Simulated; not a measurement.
# Ga2O3 (R-3c): V_Ga-H, q = 0, part 2 of 2

One charge state (0) of a complex in Ga2O3 (R-3c), run in a cell of 80 host atoms with 1 Ga taken out and 1 H put in.

Plane-wave PAW DFT, PBEsol; relaxation and single points of a defect supercell.

So far: Set-up; Geometry, PBEsol.

### Step 2. Geometry, PBEsol (continued)

Level of this step: plane-wave PAW DFT, PBEsol; relaxation of all atoms of a defect supercell; PAW set soft_1.

Step by step:

| step | energy less that of the first step (eV) | largest force component (eV/Å) |
| --- | --- | --- |
| 1 | 0.0000 | 1.9172 |
| 2 | -1.4090 | 1.3081 |
| 3 | -2.1090 | 0.8916 |
| 4 | -2.1311 | 0.1501 |
| 5 | -2.1394 | 0.2080 |
| 6 | -2.1427 | 0.0637 |
| 7 | -2.1446 | 0.0630 |
| 8 | -2.1452 | 0.0118 |

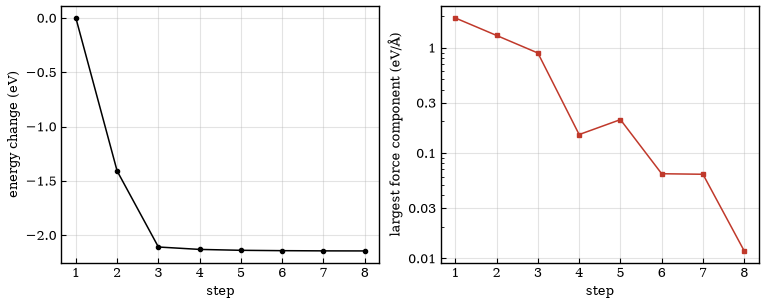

Energy and largest force along the relaxation.

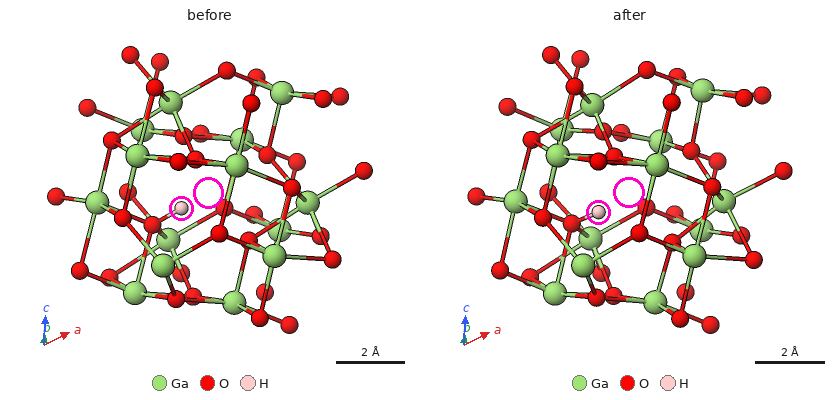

Before and after: the atoms that start within 5 Å of the centre. H80, which moves most, is ringed if it is among them. A ring with no atom in it marks the empty centre.

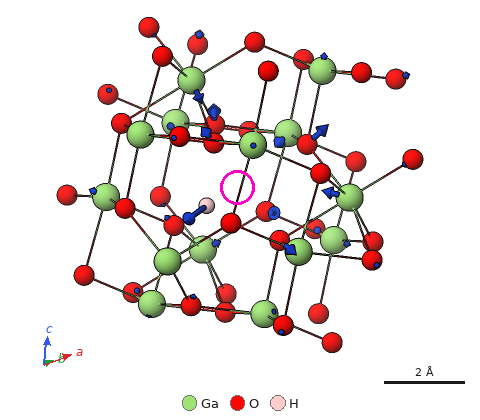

Displacements in the relaxation from the typed sites near the centre, exaggerated, the mean shift taken out; the longest in the cell stands for 0.35 Å. A ring marks the centre wherever it is empty.

The atoms that moved most (Å, from the sites as typed, ahead of the random displacement, the mean shift of all atoms taken out):

| atom | dx | dy | dz | length |
| --- | --- | --- | --- | --- |
| H80 | 0.063 | -0.059 | -0.340 | 0.351 |
| O39 | -0.050 | -0.065 | 0.139 | 0.161 |
| O60 | 0.075 | -0.019 | 0.138 | 0.158 |
| O68 | -0.033 | 0.073 | 0.118 | 0.143 |
| Ga41 | -0.103 | -0.077 | -0.014 | 0.129 |
| O66 | 0.079 | 0.081 | -0.045 | 0.122 |
| Ga73 | -0.001 | 0.000 | -0.122 | 0.122 |
| O57 | 0.013 | -0.104 | -0.033 | 0.110 |

The largest force component ends at 0.0118 eV/Å, within the tolerance of 0.02 eV/Å. The energy fell by 2.15 eV, counted from the randomly displaced start.

The atoms nearest to the centre after the run:

| atom | distance (Å) |
| --- | --- |
| H80 | 1.076 |
| O35 | 1.947 |
| O57 | 2.033 |
| O66 | 2.049 |
| O68 | 2.218 |
| O60 | 2.219 |
| O39 | 2.233 |
| Ga73 | 2.719 |

Neighbours of the added atoms: H80: O35 0.99, O57 2.29, O66 2.39 Å.

### Step 3. Single point

Defect states can disperse in a cell of this size, so the energy is taken again at a 2×2×2 shifted mesh, on the relaxed structure. This run also reports how far each state near the gap is spread.

The sampling is now a 2×2×2 shifted mesh.

The input, q0.point/input.yaml:

```yaml
crystal:
  checkpoint: "../q0.relax.run"
  host: checkpoint
basis:
  ecutwfc: 420
  xc_grid: 2
hamiltonian:
  xc: pbesol
  pseudopotentials: { kind: paw, paw: { folder: soft_1 }, xc_functional: pbe }
kpoints:
  mp_grid: { grid: [2, 2, 2], shift: [0.5, 0.5, 0.5] }
scf:
  occupations: { method: fermi_dirac, width: 0.01 }
  max_iter: 80
output:
  forces: true
  eigenvalues: true
  charged_corrections:
    epsilon: [4.48, 4.48, 4.34]
    static_epsilon: [13.08, 13.08, 18.82]
    defect_position: [0.572138, 0.572138, 0.572138]
  eigenstates: { localisation: true }
  populations: true
  band_densities: [{ bands: [v1, v1] }, { bands: [c1, c1] }]
  write_density: true
  write_potential: true
  volumetric_format: npy
checkpoint:
  read: "../q0.relax.run"
  write: "../q0.point.run"
  compress: false
  write_wavefunctions: false
  write_every: 100000
```

Started as:

```sh
dft run input.yaml --threads 4 --pin off --max-ram 15073MiB --backend cpu --events-out ev --progress --plain --runs-dir out
```

Numbers of over 12 decimals in the logs are rounded to 6 here.

The log of the run:

```text
[...]
crystal.checkpoint: the structure is that of <dir>, a `relax` run, at its step 8: its result, under pbesol at a charge of 0 e; 80 atoms read, 0 with a starting moment; crystal.structure_sha256 for this input is
[...]
Crystal: 80 atoms, lattice volume = 776.784 Å³
Basis set: ecut = 420 eV, 15215 PW (Γ), exchange–correlation on 144×144×144 points (8 copies of the dense FFT grid, shifted against one another)
Bands: 426, of which v1, the nominal top of the filled ones, is band 346 counted from 1 (345 counted from 0)
Symmetry: 1 space group operations
[...]
k-points: 4 of 8 (time reversal used)
[...]
Stability of the state it starts from, as read at its close in the unpolarized treatment: not read negative (Ritz values of 1 − χ₀K, real part plus size of imaginary part, from 0.97 to 1.0, by its mixing steps under no symmetry)
[...]
iter 1 solved again at ethr=2.61e-5 eV; its pass at ethr=3.10e-3 eV (dr2=1.80e-1 eV) is discarded
[...]
SCF iter  20: F=-143000.162332 eV  HF=-143000.162333 eV  |F-HF|=5.38e-8  |Δ(HF+E_count)|=   6.58e-9  Δρ=2.44e-6  dr2=6.00e-8  ethr=1.45e-11  ⟨swp⟩=7.0  Hψ=9138  notcnv=0
SCF 1 converged in 20 iterations: F = -143000.162332 eV  dr2 = 6.00e-8
[...]
SCF converged after 20 iterations
Free energy (F): -143000.162332 eV
[...]
Internal energy: -143000.147140 eV  (E = F + TS)
E sigma→0 (E₀):  -143000.154736 eV
Entropy (-TS):   -0.015193 eV (-0.190 meV/atom)
Fermi energy:    8.645232 eV
[...]
--- Forces (eV/Å), atoms counted from 1 ---
  atom   1  Ga    -0.02169572     0.01563388     0.03603442
  atom   2  Ga    -0.01261333     0.00469478     0.00720756
  [... 8 atoms left out ...]
  atom  11  Ga     0.01369225     0.04947727    -0.04456353
  [... 23 atoms left out ...]
  atom  35  O     -0.06406360     0.02089540    -0.01761949
  [... 3 atoms left out ...]
  atom  39  O      0.01223416    -0.00477399    -0.04674310
  [... 1 atom left out ...]
  atom  41  Ga    -0.06116872     0.00514017    -0.03633000
  [... 15 atoms left out ...]
  atom  57  O     -0.04203738     0.04248674    -0.01734538
  [... 2 atoms left out ...]
  atom  60  O      0.01939157     0.04200440    -0.01746084
  [... 5 atoms left out ...]
  atom  66  O      0.01152637    -0.05219348     0.01523647
  [... 1 atom left out ...]
  atom  68  O     -0.04332103     0.00916219    -0.03026863
  [... 4 atoms left out ...]
  atom  73  Ga    -0.01661693     0.00308503    -0.09613309
  [... 6 atoms left out ...]
  atom  80  H      0.08590634    -0.01032227     0.01198877
  max |Σ_I F_I| component: 3.68e-5 eV/Å
--- Band table (eV) ---
[...]
[... further k-points left out ...]
--- Löwdin populations: 80 sites ---
  site symbol       q [e]
     0     Ga     11.9803
     1     Ga     11.9781
  [... 8 atoms left out ...]
    10     Ga     11.9738
  [... 23 atoms left out ...]
    34      O      6.5874
  [... 3 atoms left out ...]
    38      O      6.5969
  [... 1 atom left out ...]
    40     Ga     11.9714
  [... 15 atoms left out ...]
    56      O      6.5883
  [... 2 atoms left out ...]
    59      O      6.5870
  [... 5 atoms left out ...]
    65      O      6.5850
  [... 1 atom left out ...]
    67      O      6.5939
  [... 4 atoms left out ...]
    72     Ga     11.9756
  [... 6 atoms left out ...]
    79      H      0.5889
  spilling = 0.002528 (of n_electrons = 692.000000)
--- Band densities, each state counted as filled ---
  window                                       electrons  max residual (eV)  cut levels
  bands: [v1, v1]                               2.000000             4.1e-9           0
  bands: [c1, c1]                               2.000000             1.3e-7           0
```

Wall time 3.6 min (4 threads of Arm Neoverse V1, shared host); peak memory 5.7 GiB.

Under PBEsol at a 2×2×2 shifted mesh the largest force component on this structure is 0.10 eV/Å.

From eigenstates.tsv, first k-point; energies on the run's zero. The participation number counts the atoms that a state is spread over, of 80; bands count from 0.

| spin | band | energy (eV) | occupation | participation | largest share on | share |
| --- | --- | --- | --- | --- | --- | --- |
| both | 340 | 8.431 | 2.00 | 35.2 | O59 | 0.06 |
| both | 341 | 8.459 | 2.00 | 35.8 | O76 | 0.06 |
| both | 342 | 8.464 | 2.00 | 28.3 | O57 | 0.11 |
| both | 343 | 8.553 | 2.00 | 15.6 | O39 | 0.20 |
| both | 344 | 8.577 | 2.00 | 13.6 | O68 | 0.21 |
| both | 345 | 8.605 | 1.97 | 8.5 | O60 | 0.30 |
| both | 346 | 8.695 | 0.01 | 13.0 | O66 | 0.16 |
| both | 347 | 11.881 | 0.00 | 78.8 | Ga3 | 0.02 |
| both | 348 | 13.680 | 0.00 | 78.7 | Ga2 | 0.02 |
| both | 349 | 14.755 | 0.00 | 54.4 | Ga21 | 0.05 |
| both | 350 | 14.781 | 0.00 | 59.6 | Ga14 | 0.04 |

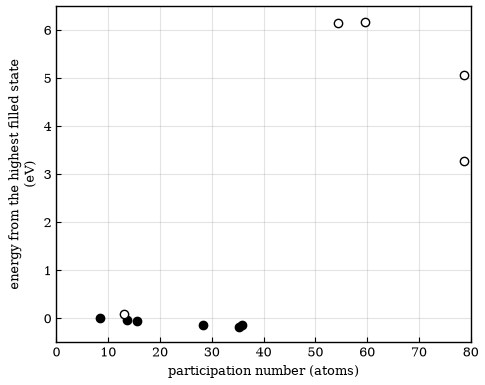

States next to the filling edge at the first k-point: energy against spread. Filled marks are occupied, open marks empty.

Valence electrons by atom (Löwdin), nearest atoms first, with the excess over far atoms of the same element, which can also hold differences between inequivalent host sites (the log counts sites from 0):

| atom | distance from the centre (Å) | electrons | excess |
| --- | --- | --- | --- |
| H80 | 1.08 | 0.589 | - |
| O35 | 1.95 | 6.587 | -0.051 |
| O57 | 2.03 | 6.588 | -0.050 |
| O66 | 2.05 | 6.585 | -0.054 |
| O68 | 2.22 | 6.594 | -0.045 |
| O60 | 2.22 | 6.587 | -0.052 |
| O39 | 2.23 | 6.597 | -0.042 |
| Ga73 | 2.72 | 11.976 | -0.003 |

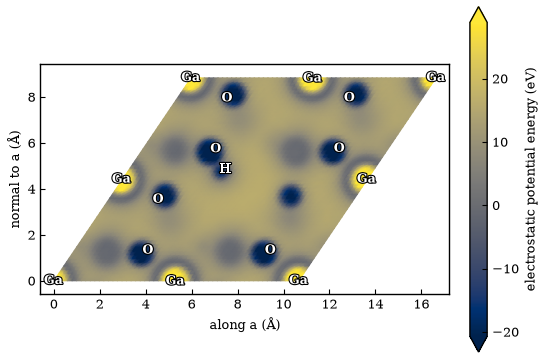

Electrostatic potential energy in the ab plane at fractional z = 0.572, through the centre, with atoms of Ga and O and H within 0.45 Å of it. With pseudopotentials it is smooth inside the atoms' cores, unlike the true potential.

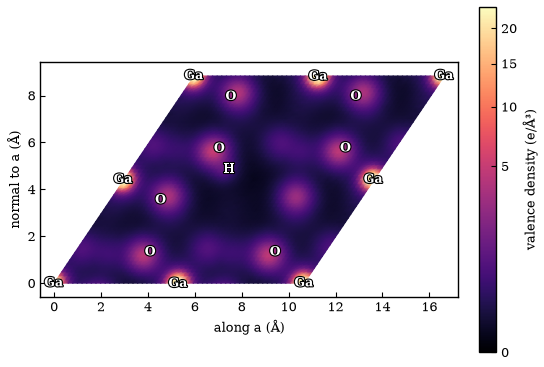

Valence density in the ab plane at fractional z = 0.572, through the centre, with atoms of Ga and O and H within 0.45 Å of it. It is the smooth field of the valence electrons, not physical close to the nuclei. The colour scale is stretched toward low values.

From the caveats of place-levels on the PBEsol run of this state at a 2×2×2 shifted mesh, each cut to its opening words:

- charge 0: its displacements don't fall off away from the defect: farther atoms stand 0.019 Å off the host's places

### Step 4. Summary of results

```yaml
charge: 0
total_moment: none, the run has no spin polarisation
energy_over_the_lowest_state_of_this_charge_uncorrected: 0.14 eV
energy_gained_in_the_first_finished_relaxation_of_this_state_as_set_up: 2.15 eV, from the start as set up
largest_displacement_from_the_places_given_at_the_start: 0.35 Å
atoms_nearest_to_the_centre: H 1.08, O 1.95, O 2.03, O 2.05, O 2.22, O 2.22, O 2.23 Å
states_at_the_filling_edge: filled in part
```

In words: At charge 0 the cell relaxes by 2.15 eV from its start (a figure that depends in part on that start) in its first finished relaxation; after the last one (PBEsol) atoms stand up to 0.35 Å from the places given at the start. place-levels (PBEsol) holds charge 0 at 2 μB (lowest) and 0 μB (0.14 eV over the lowest), and puts (+1/0) at -0.07 eV and (0/−1) at 0.32 eV above the valence top, with a gap of 2.70 eV. Another run of this charge, with another spin or start, lies 0.14 eV lower under PBEsol at a 2×2×2 shifted mesh, a margin that sampling or further relaxation can turn. The energy fell by 2.145 eV from the randomly displaced start; against the sites as typed, H80 ends farthest off, by 0.35 Å, once the mean shift is taken out. Under PBEsol at a 2×2×2 shifted mesh, some levels at the filling edge are filled in part, under a smearing of 0.01 eV. Limits: PBEsol makes the gap too small and tends to spread out bound carriers.

[Logs are printed without paths, hosts, clocks, repeated set-up lines and the standing remarks that a program may print on its own settings, such as how far it seeks lower states.]

[Hosts, paths, dates, database ids (printed as entryN), source tags and the programs' standing remarks are cut or masked in the printed files.]

[A defect's name tells the site on which it was built; relaxed atoms can leave that site.]

[For some hosts the program warned that the k-mesh of the response run may be too coarse for force constants and the static dielectric constant; such warnings are not shown here.]
